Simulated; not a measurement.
# Vibrational spectrum of crystalline CaO

Lime (CaO, space group Fm3̄m, No. 225); a = 4.767 Å. The plot shows phonons computed with PBEsol from force constants that density-functional perturbation theory gave on 4 × 4 × 4 wavevectors (a plane-wave cutoff of 420 eV and 8 × 8 × 8 k-points), at the computed lattice constants. The density of states beside it is slightly smoothed.

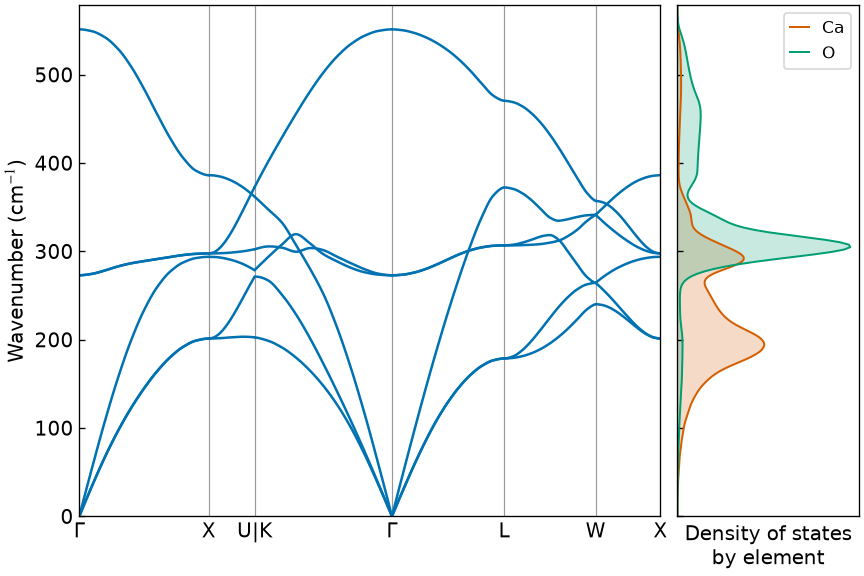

Six branches are drawn, three for each of the two atoms of the primitive cell. In the lowest 30 % of the frequency range Ca has 84 % of the density of states, in the highest quarter O has 85 %. The slopes of the acoustic branches next to Γ give speeds of sound towards X of 5.0 km/s for the two transverse waves and 8.0 km/s for the longitudinal one. Along Γ–X, for example, the two lowest branches coincide: they are the transverse acoustic pair, which reaches 201 cm⁻¹ at X. At 300 K the thermal energy kT corresponds to 209 cm⁻¹; the harmonic heat capacity then reaches 85 % of the classical 3R per mole of atoms. The LO–TO splitting is included. It puts the highest mode at Γ, approached from X, at 551 cm⁻¹; without it all modes there would lie at 273 cm⁻¹ or below.

Run time: 100 s on 4 threads of Intel Xeon Platinum 8375C at 2.90GHz (Ice Lake), shared host (DFPT phonons and Raman tensors, PBEsol, CaO, 2 atoms, k-mesh 8×8×8, cutoff 420 eV, q-mesh 4×4×4).
